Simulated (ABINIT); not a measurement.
SnSe2 (P-3m1), treated twice.

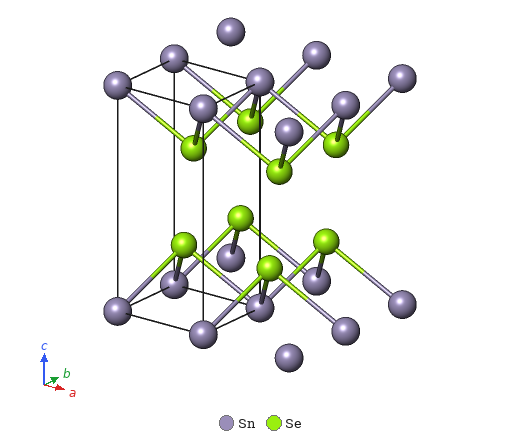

The structure (tin purple, selenium green). Bonds to atoms that aren't drawn are left out. 2×2×1 cells are drawn. Some periodic images of atoms are drawn too.

```xyz
3
Lattice="3.8110 0.0000 0.0000 -1.9055 3.3004 0.0000 0.0000 0.0000 6.1360" Properties=species:S:1:pos:R:3 pbc="T T T"
Sn    0.0000    0.0000    0.0000
Se    0.0000    2.2003    1.5279
Se    1.9055    1.1001    4.6081
```

The cell and positions come from the Crystallography Open Database and are kept as given unless a step says otherwise.

The first (ABINIT, G0W0 on PBE, norm-conserving files, 3×3×2 mesh, 237 bands, screening to 163.3 eV, Godby-Needs plasmon pole) moved the gap on the mesh from 1.10 eV to 1.70 eV.

What gap does the second give (ABINIT, evGW0 on PBE, norm-conserving files, 3×3×2 mesh, 237 bands, screening to 163.3 eV, Godby-Needs plasmon pole, carried to self-consistency)?

1.77 eV, that is +0.07 eV from the first. Updating the levels in G widens the gap a little.

A denser mesh or path gives a starting gap of 0.72 eV: the GW mesh misses a band edge, so its gaps are not the fundamental one.

The 3×3×2 mesh is coarse for this cell, which bears on the long-range parts of exchange and screening.

Measured cost of this study's runs, whether or not they are used above (ABINIT, PBE, SnSe2, 3 atoms, cutoff 48 Ha), all on 8 MPI ranks of Intel Xeon Platinum 8259CL at 2.50GHz (Skylake/Cascade Lake), shared host:

| run | k-mesh | bands | screening cutoff | frequencies | runs | wall time |
| --- | --- | --- | --- | --- | --- | --- |
| SCF | 6×6×4 | – | – | – | 1 | 79 s |
| states at fixed density | 3×3×2 | 259 | – | – | 1 | 2.8 min |
| screening | 3×3×2 | 237 | 6 Ha | plasmon pole | 1 | 92 s |
| G0W0 self-energy | 3×3×2 | 237 | 6 Ha | plasmon pole | 1 | 13 s |
| evGW0 self-energy, one cycle | 3×3×2 | 237 | 6 Ha | plasmon pole | 3 | 2.3 min each |

Each time is that of one step. Some steps read the files of earlier runs, which need not all be listed here.

[Paths, hosts, dates, memory and timing lines, banners, echoed tables and standing remarks are left out of the program output.]

[Logs are printed without paths, hosts, clocks, repeated set-up lines and the standing remarks that a program may print on its own settings, such as how far it seeks lower states.]

[Runs of the session that timed out or met a known fault of the program may be left out.]

[Hosts, paths, dates, database ids (printed as entryN), source tags and the programs' standing remarks are cut or masked in the printed files.]

[G0W0 gaps are taken among the corrected bands and points alone; a level outside them can change the order at an edge.]

[Where the unnamed code stands beside ABINIT at settings called matched, ABINIT's density can come from a denser mesh and the files from another edition; pairs whose starting gaps differed by over 0.03 eV were left out, so agreement reads better than it is.]
